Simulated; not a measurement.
Run report: HfS$_{2}$, phonon calculation

System: HfS$_{2}$ (3 atoms in the cell).
Method: DFT, r2SCAN, PAW with the program's default frozen-core files, scalar-relativistic; harmonic phonons by finite displacements, no spin polarisation.

The structure derives from a Materials Project entry. It belongs to a series of runs on one base structure; here: zone-centre phonons by PAW under 7 GPa. Figures and captions count atoms from 1; the log counts them from 0 in places.

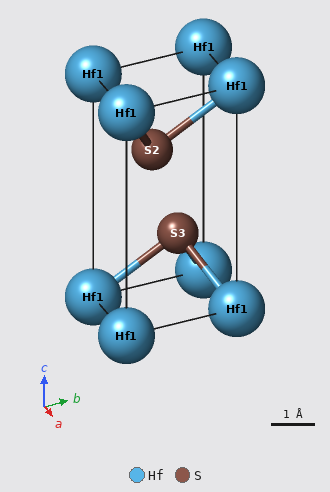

**Figure 1.** The input geometry (ball-and-stick view of the cell of the calculation, seen slightly off an axis; atoms are numbered from 1 in the order of the input).

Input file:
```yaml
crystal:
  lattice:
    - [3.55819769439, 0.0, 0.0]
    - [-1.77909884719, 3.08148959503, 0.0]
    - [0.0, 0.0, 5.47858385296]
  atoms:
    - { symbol: Hf, position: [0.0, 0.0, 0.0] }
    - { symbol: S, position: [0.666666666667, 0.333333333333, 0.736376725734] }
    - { symbol: S, position: [0.333333333333, 0.666666666667, 0.263623274266] }
kpoints:
  mp_grid: { grid: [6, 6, 4] }
scf:
  occupations: { method: fixed }
hamiltonian:
  xc: r2scan
  pseudopotentials: { kind: paw }
phonons:
  supercell: [1, 1, 1]
```

Hardware: 1 thread of Intel Xeon (Granite Rapids), 32 GiB of memory available, shared host.

Launch command:
```bash
dft run input.yaml --threads 1 --pin off --max-ram 3072MiB --backend cpu --events-out ev --progress --plain --runs-dir out
```

Output:
```
Engine: dft, x86_64-unknown-linux-gnu
Pseudopotentials: kind: paw
Pseudopotential: Hf, paw, valence charge 26, recommended cutoff 500 eV (meta_gga), Hf.paw
Pseudopotential: S, paw, valence charge 6, recommended cutoff 500 eV (meta_gga), S.paw
Functional definition: r2SCAN
  parameter k0 = 0.174
  parameter k1 = 0.065
  parameter a1 = 4.9479
  exchange = r2scan_x(k0 = k0, k1 = k1, a1 = a1)
  correlation = r2scan_c
Crystal: 3 atoms, lattice volume = 60.070 Å³
Basis set: ecut = 500 eV, 1531 PW (Γ), exchange–correlation on 135×135×200 points (125 copies of the dense FFT grid, shifted against one another)
Bands: 23, of which v1, the nominal top of the filled ones, is band 19 counted from 1 (18 counted from 0)
Symmetry: 12 space group operations
k-points: 24 of 144
Non-local potential: Hf, projectors of the file, l = 0: 3, l = 1: 2, l = 2: 2, l = 3: 3
Non-local potential: S, projectors of the file, l = 0: 2, l = 1: 2, l = 2: 2
PAW form: soft (Blöchl's): semilocal exchange-correlation on the pseudo side does not see the compensation charge
PAW frozen core: Hf, regenerated for the run's functional (the file was generated under x = pbe(κ = 0.804, μ = 0.2195149727645171), c = pbe(β = 0.06672455060314922))
PAW frozen core: S, regenerated for the run's functional (the file was generated under x = pbe(κ = 0.804, μ = 0.2195149727645171), c = pbe(β = 0.06672455060314922))
PAW one-centre angular grid: Hf, 974 points (default); XC on 160 Gauss nodes
PAW one-centre angular grid: S, 302 points (default); XC on 160 Gauss nodes
Initial density: superposition of atomic densities (neutral atoms: chi_scale 0, normalization atom), corrected by the library's trained network
Initial wavefunctions: pseudopotential atomic-orbital guess
Functional: x = r2scan, c = r2scan; τ floored in thin density (d = 2e-4 eV/Å³)
SCF iter   1: F=—  HF=-17549.905919 eV  |F-HF|=—  |Δ(HF+E_count)|=         —  Δρ=7.12e-3  dr2=2.65e-2  dr2_τ=6.34e-2  ethr=1.77e-3  ⟨swp⟩=5.0  Hψ=2122  notcnv=0  defer=44
preconditioner: auto → Resta (q_TF=auto, 2.528 Å⁻¹)  ε∞=5.4  [insulator: Δε(μ)=0.781 eV  Ē_g=12.573 eV  n_scr=22 (ndim 8)  ℏωp=26.2 eV  f_vac=0.021  ε∞_Penn≈5.4]
SCF iter   2: F=—  HF=-17549.930041 eV  |F-HF|=—  |Δ(HF+E_count)|=   2.41e-2  Δρ=4.12e-3  dr2=1.38e-2  dr2_τ=8.34e-4  ethr=6.97e-5  ⟨swp⟩=2.0  Hψ=1252  notcnv=0  defer=44
SCF iter   3: F=—  HF=-17549.928589 eV  |F-HF|=—  |Δ(HF+E_count)|=   1.45e-3  Δρ=2.58e-3  dr2=3.38e-3  dr2_τ=2.74e-4  ethr=3.62e-5  ⟨swp⟩=2.0  Hψ=915  notcnv=0  defer=45
SCF iter   4: F=—  HF=-17549.928953 eV  |F-HF|=—  |Δ(HF+E_count)|=   3.63e-4  Δρ=8.71e-4  dr2=4.97e-4  dr2_τ=1.61e-5  ethr=8.90e-6  ⟨swp⟩=3.0  Hψ=1012  notcnv=0  defer=45
SCF iter   5: F=—  HF=-17549.928976 eV  |F-HF|=—  |Δ(HF+E_count)|=   2.34e-5  Δρ=1.26e-4  dr2=1.13e-5  dr2_τ=4.22e-7  ethr=1.31e-6  ⟨swp⟩=2.0  Hψ=675  notcnv=0  defer=26
SCF iter   6: F=—  HF=-17549.928978 eV  |F-HF|=—  |Δ(HF+E_count)|=   1.56e-6  Δρ=2.69e-5  dr2=9.58e-7  dr2_τ=2.62e-8  ethr=2.96e-8  ⟨swp⟩=2.3  Hψ=943  notcnv=0
SCF iter   7: F=—  HF=-17549.928975 eV  |F-HF|=—  |Δ(HF+E_count)|=   2.61e-6  Δρ=1.16e-5  dr2=1.43e-7  dr2_τ=1.50e-8  ethr=2.52e-9  ⟨swp⟩=2.0  Hψ=920  notcnv=0
SCF iter   8: F=—  HF=-17549.928975 eV  |F-HF|=—  |Δ(HF+E_count)|=   1.68e-8  Δρ=2.44e-6  dr2=5.17e-9  dr2_τ=1.22e-10  ethr=3.77e-10  ⟨swp⟩=2.0  Hψ=736  notcnv=0
SCF iter   9: F=—  HF=-17549.928975 eV  |F-HF|=—  |Δ(HF+E_count)|=   1.27e-9  Δρ=3.26e-7  dr2=8.98e-11  dr2_τ=5.41e-12  ethr=1.36e-11  ⟨swp⟩=2.0  Hψ=1008  notcnv=0
SCF iter  10: F=-17549.928975 eV  HF=-17549.928975 eV  |F-HF|=7.28e-12  |Δ(HF+E_count)|=  4.00e-11  Δρ=9.58e-8  dr2=7.34e-12  dr2_τ=4.44e-13  ethr=1.00e-12  ⟨swp⟩=5.1  Hψ=2394  notcnv=0
SCF 1 converged in 10 iterations: F = -17549.928975 eV  dr2 = 7.34e-12
  greatest PAW one-centre occupation: 0.998 electrons in one spin orbital (limit 2), on the Hf atom at site 0 (counted from 0), in its partial waves of l = 3
Initial density: handed on by an earlier stage of this run
Initial wavefunctions: those handed on with the density
iter 1 solved again at ethr=1.00e-12 eV; its pass at ethr=3.10e-3 eV (dr2=7.03e-12 eV) is discarded
SCF iter   1: F=—  HF=-17549.928975 eV  |F-HF|=—  |Δ(HF+E_count)|=         —  Δρ=9.58e-8  dr2=7.37e-12  dr2_τ=4.47e-13  ethr=1.00e-12  ⟨swp⟩=1.7  Hψ=2269  notcnv=0
preconditioner: auto → Resta (q_TF=auto, 2.528 Å⁻¹)  ε∞=5.5  [insulator: Δε(μ)=0.776 eV  Ē_g=12.406 eV  n_scr=22 (ndim 8)  ℏωp=26.2 eV  f_vac=0.020  ε∞_Penn≈5.5]
SCF iter   2: F=-17549.928975 eV  HF=-17549.928975 eV  |F-HF|=3.64e-12  |Δ(HF+E_count)|=  3.64e-12  Δρ=6.70e-8  dr2=3.46e-12  dr2_τ=7.32e-14  ethr=1.00e-12  ⟨swp⟩=3.7  Hψ=1627  notcnv=0
SCF 2 converged in 2 iterations: F = -17549.928975 eV  dr2 = 3.46e-12
Symmetry: 2 space group operations
k-points: 47 of 144 (time reversal used)
iter 1 solved again at ethr=2.83e-8 eV; its pass at ethr=3.10e-3 eV (dr2=1.08e-5 eV) is discarded
SCF iter   1: F=—  HF=-17549.928947 eV  |F-HF|=—  |Δ(HF+E_count)|=         —  Δρ=1.37e-4  dr2=1.09e-5  dr2_τ=8.49e-7  ethr=2.83e-8  ⟨swp⟩=3.4  Hψ=5689  notcnv=0  defer=87
SCF iter   2: F=—  HF=-17549.928948 eV  |F-HF|=—  |Δ(HF+E_count)|=   1.30e-6  Δρ=7.62e-5  dr2=3.29e-6  dr2_τ=1.07e-7  ethr=2.83e-8  ⟨swp⟩=2.0  Hψ=1466  notcnv=0  defer=47
SCF iter   3: F=—  HF=-17549.928946 eV  |F-HF|=—  |Δ(HF+E_count)|=   2.30e-6  Δρ=1.10e-5  dr2=6.75e-8  dr2_τ=2.19e-9  ethr=8.65e-9  ⟨swp⟩=2.0  Hψ=1786  notcnv=0  defer=36
SCF iter   4: F=—  HF=-17549.928946 eV  |F-HF|=—  |Δ(HF+E_count)|=   4.51e-8  Δρ=2.52e-6  dr2=4.14e-9  dr2_τ=5.39e-10  ethr=1.78e-10  ⟨swp⟩=2.0  Hψ=1877  notcnv=0  defer=36
SCF iter   5: F=—  HF=-17549.928946 eV  |F-HF|=—  |Δ(HF+E_count)|=   1.02e-9  Δρ=6.79e-7  dr2=3.57e-10  dr2_τ=3.98e-11  ethr=1.09e-11  ⟨swp⟩=2.0  Hψ=1846  notcnv=0  defer=36
SCF iter   6: F=—  HF=-17549.928946 eV  |F-HF|=—  |Δ(HF+E_count)|=  1.46e-10  Δρ=4.64e-7  dr2=1.50e-10  dr2_τ=2.25e-11  ethr=1.00e-12  ⟨swp⟩=2.0  Hψ=1974  notcnv=0  defer=36
SCF iter   7: F=—  HF=-17549.928946 eV  |F-HF|=—  |Δ(HF+E_count)|=  1.46e-10  Δρ=1.91e-7  dr2=2.64e-11  dr2_τ=9.89e-13  ethr=1.00e-12  ⟨swp⟩=2.4  Hψ=1759  notcnv=0  defer=36
SCF iter   8: F=-17549.928946 eV  HF=-17549.928946 eV  |F-HF|=1.09e-11  |Δ(HF+E_count)|=  1.46e-11  Δρ=5.44e-8  dr2=2.43e-12  dr2_τ=5.60e-14  ethr=1.00e-12  ⟨swp⟩=5.6  Hψ=4893  notcnv=0
SCF 3 converged in 8 iterations: F = -17549.928946 eV  dr2 = 2.43e-12
iter 1 solved again at ethr=2.11e-8 eV; its pass at ethr=3.10e-3 eV (dr2=8.02e-6 eV) is discarded
SCF iter   1: F=—  HF=-17549.928952 eV  |F-HF|=—  |Δ(HF+E_count)|=         —  Δρ=9.72e-5  dr2=5.88e-6  dr2_τ=4.29e-7  ethr=2.11e-8  ⟨swp⟩=3.0  Hψ=4894  notcnv=0  defer=61
preconditioner: auto → Resta (q_TF=auto, 2.528 Å⁻¹)  ε∞=5.5  [insulator: Δε(μ)=0.772 eV  Ē_g=12.405 eV  n_scr=22 (ndim 8)  ℏωp=26.2 eV  f_vac=0.020  ε∞_Penn≈5.5]
SCF iter   2: F=—  HF=-17549.928955 eV  |F-HF|=—  |Δ(HF+E_count)|=   3.18e-6  Δρ=5.35e-5  dr2=1.67e-6  dr2_τ=4.54e-8  ethr=1.55e-8  ⟨swp⟩=2.0  Hψ=1440  notcnv=0  defer=47
SCF iter   3: F=—  HF=-17549.928951 eV  |F-HF|=—  |Δ(HF+E_count)|=   3.90e-6  Δρ=8.02e-6  dr2=3.77e-8  dr2_τ=4.26e-9  ethr=4.40e-9  ⟨swp⟩=2.0  Hψ=1783  notcnv=0  defer=39
SCF iter   4: F=—  HF=-17549.928951 eV  |F-HF|=—  |Δ(HF+E_count)|=   2.20e-8  Δρ=3.69e-6  dr2=8.28e-9  dr2_τ=7.06e-10  ethr=9.93e-11  ⟨swp⟩=2.0  Hψ=1939  notcnv=0  defer=39
SCF iter   5: F=—  HF=-17549.928951 eV  |F-HF|=—  |Δ(HF+E_count)|=   3.33e-9  Δρ=1.81e-6  dr2=1.63e-9  dr2_τ=1.42e-10  ethr=2.18e-11  ⟨swp⟩=2.0  Hψ=1973  notcnv=0  defer=39
SCF iter   6: F=—  HF=-17549.928951 eV  |F-HF|=—  |Δ(HF+E_count)|=  2.00e-10  Δρ=4.73e-7  dr2=1.56e-10  dr2_τ=7.99e-12  ethr=4.29e-12  ⟨swp⟩=2.0  Hψ=1751  notcnv=0  defer=39
SCF iter   7: F=—  HF=-17549.928951 eV  |F-HF|=—  |Δ(HF+E_count)|=  8.00e-11  Δρ=1.10e-7  dr2=9.87e-12  dr2_τ=9.34e-13  ethr=1.00e-12  ⟨swp⟩=2.4  Hψ=1488  notcnv=0  defer=39
SCF iter   8: F=-17549.928951 eV  HF=-17549.928951 eV  |F-HF|=0.00e0  |Δ(HF+E_count)|=  1.09e-11  Δρ=3.10e-8  dr2=5.69e-13  dr2_τ=2.47e-14  ethr=1.00e-12  ⟨swp⟩=5.2  Hψ=4841  notcnv=0
SCF 4 converged in 8 iterations: F = -17549.928951 eV  dr2 = 5.69e-13
iter 1 solved again at ethr=1.00e-12 eV; its pass at ethr=3.10e-3 eV (dr2=3.77e-10 eV) is discarded
SCF iter   1: F=—  HF=-17549.928948 eV  |F-HF|=—  |Δ(HF+E_count)|=         —  Δρ=7.74e-7  dr2=3.28e-10  dr2_τ=2.54e-9  ethr=1.00e-12  ⟨swp⟩=3.1  Hψ=5342  notcnv=0  defer=47
preconditioner: auto → Resta (q_TF=auto, 2.528 Å⁻¹)  ε∞=5.5  [insulator: Δε(μ)=0.777 eV  Ē_g=12.407 eV  n_scr=22 (ndim 8)  ℏωp=26.2 eV  f_vac=0.020  ε∞_Penn≈5.5]
SCF iter   2: F=—  HF=-17549.928948 eV  |F-HF|=—  |Δ(HF+E_count)|=  4.91e-10  Δρ=4.46e-7  dr2=9.91e-11  dr2_τ=5.35e-12  ethr=1.00e-12  ⟨swp⟩=2.0  Hψ=1786  notcnv=0  defer=47
SCF iter   3: F=—  HF=-17549.928948 eV  |F-HF|=—  |Δ(HF+E_count)|=  2.55e-11  Δρ=1.33e-7  dr2=1.27e-11  dr2_τ=1.59e-12  ethr=1.00e-12  ⟨swp⟩=2.0  Hψ=1737  notcnv=0  defer=47
SCF iter   4: F=-17549.928948 eV  HF=-17549.928948 eV  |F-HF|=3.64e-12  |Δ(HF+E_count)|=  3.64e-12  Δρ=5.31e-8  dr2=1.61e-12  dr2_τ=9.69e-14  ethr=1.00e-12  ⟨swp⟩=5.3  Hψ=4852  notcnv=0
SCF 5 converged in 4 iterations: F = -17549.928948 eV  dr2 = 1.61e-12
SCF converged after 2 iterations
Free energy (F): -17549.928975 eV
Harris-Foulkes:  -17549.928975 eV  (|F-HF|=3.64e-12)
Internal energy: -17549.928975 eV  (E = F + TS)
E sigma→0 (E₀):  -17549.928975 eV
Fermi energy:    11.038740 eV
--- Per-component energies (eV) ---
  E_band       = -165.816338
  E_kinetic    = 638.566301
  E_local      = -7624.382893  (includes V_loc(G=0)·N_el)
  E_nonlocal   = -1191.061096
  E_hartree    = 3530.010970
  E_xc         = -468.602070
  E_vxc        = -484.150963  (∫ρ·V_xc dr)
  E_paw        = -8170.808677  (= ΣΔE_a)
  E_vpaw       = 1412.187104  (= ΣTr[D̂ρ^β])
  E_aug_tail   = 0.000001  (compensation charges beyond the density's cutoff)
  E_vtau       = 23.003187  (kinetic-family band-sum trace: ∫τ·v_τ [+ j·A + Jᵃ·Aᵃ] dr)
  E_ewald      = -4263.753499
  E_core_change = 0.101988  (= ΣΔE_core)
  E_smearing   = -0.000000  (= −TS)
  E_closure    = -0.000000  (closes the sum)
  Σ components = -17549.928975   (vs F -17549.928975, Δ=0.00e0)
--- Forces (eV/Å), atoms counted from 1 ---
  atom   1  Hf     0.00000000     0.00000000     0.00000000
  atom   2  S     -0.00000000     0.00000000    -0.00097902
  atom   3  S      0.00000000    -0.00000000     0.00097902
  max |Σ_I F_I| component: 1.85e-17 eV/Å
--- Band table (eV; the first three rows and the last of 24) ---
  k-point 0: bands = ["-53.0198", "-21.0747", "-20.9383", "-20.9383", "-3.5359", "-1.7990", "-1.4330", "-1.4276", "-1.4276", "-1.4068", "-1.4068", "-1.3947", "-0.9304", "5.1191", "7.5480", "7.5480", "10.5705", "10.5705", "11.0387", "12.8985", "12.8985", "13.5236", "16.1500"]
  k-point 1: bands = ["-53.0198", "-21.0752", "-20.9383", "-20.9383", "-3.3357", "-1.9666", "-1.4331", "-1.4276", "-1.4276", "-1.4068", "-1.4068", "-1.3947", "-1.1442", "5.8278", "7.5965", "7.5965", "9.8318", "10.4089", "10.4089", "12.8483", "12.8483", "13.8028", "16.5609"]
  k-point 2: bands = ["-53.0198", "-21.0757", "-20.9382", "-20.9382", "-3.0009", "-2.3234", "-1.4332", "-1.4277", "-1.4277", "-1.4067", "-1.4067", "-1.3947", "-1.2837", "7.0562", "7.6487", "7.6487", "8.2944", "10.2533", "10.2533", "12.7965", "12.7965", "13.9038", "17.0477"]
  k-point 23: bands = ["-53.0091", "-21.1126", "-21.1126", "-21.0149", "-1.8285", "-1.8285", "-1.4277", "-1.4182", "-1.4164", "-1.4164", "-1.4074", "-1.2232", "-1.2232", "6.3843", "6.3843", "6.7789", "7.8610", "8.7051", "8.7051", "13.8804", "14.2636", "14.2636", "17.6281"]
--- Phonons: 3 displaced members + reference (amplitude 0.0025 Å, Σ member SCF iterations 20) ---
  symmetry images taken by strict's conditions (phonons.symmetry_images: auto; settled by no image being taken that strict refuses)
  ASR residual: 8.068e-4 → 0.000e0 eV/Å²; symmetrization residual: 9.438e-5 eV/Å²
  largest component of a force at the reference: 9.8e-4 eV/Å
  ASR residual per site (eV/Å²): 8.07e-4 1.90e-4 1.90e-4
  Γ frequencies (cm⁻¹): 0.00 0.00 0.00 169.44 169.44 279.10 279.10 323.99 364.91
  density of states and harmonic sums: on the 20×20×11 q-mesh, interpolated from the force constants of a 1×1×1 supercell (no non-analytic term)
  largest difference from the sums on the solved wave vectors: F 5.31e-1 eV, S 7.89e-4 and C_V 2.58e-4 eV/K
  zero-point energy: 0.113785 eV/cell   skipped modes (ω ≤ 0): 3   left out of the sums: 7.58e-5 of the cell's modes: C_V's classical limit lies that fraction below 3 k_B per atom; for a crystal, a wire or a layer, F and S can be off by more, and a phonons.interpolated_qmesh denser along its periods is the remedy for the sampling
```

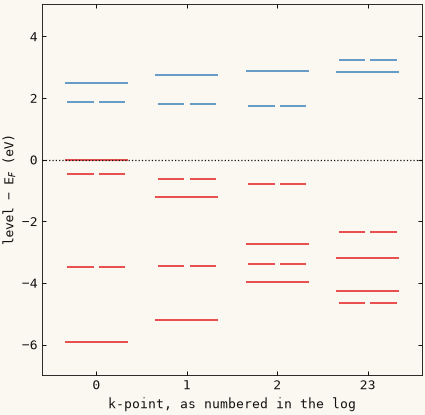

**Figure 2.** Kohn–Sham levels near the Fermi level (dotted) at the few k-points that the log prints; levels within 0.02 eV of each other stand side by side. Among these points the highest filled and lowest empty levels are 1.76 eV apart; the gap on the full mesh, 0.78 eV, has an edge at a point that isn't printed.

Results in brief:

- outcome: converged
- space group (tolerance 0.01 Å): P-3m1 (164)
- electrons treated: 38
- free energy: −17549.9290 eV
- Fermi energy: 11.039 eV
- gap on the k-point mesh: 0.78 eV
- largest force (length of the vector): 0.001 eV/Å
- wall time: 21 s
- peak memory: 0.7 GiB

Notes:

Spin–orbit coupling is left out, which matters for Hf.
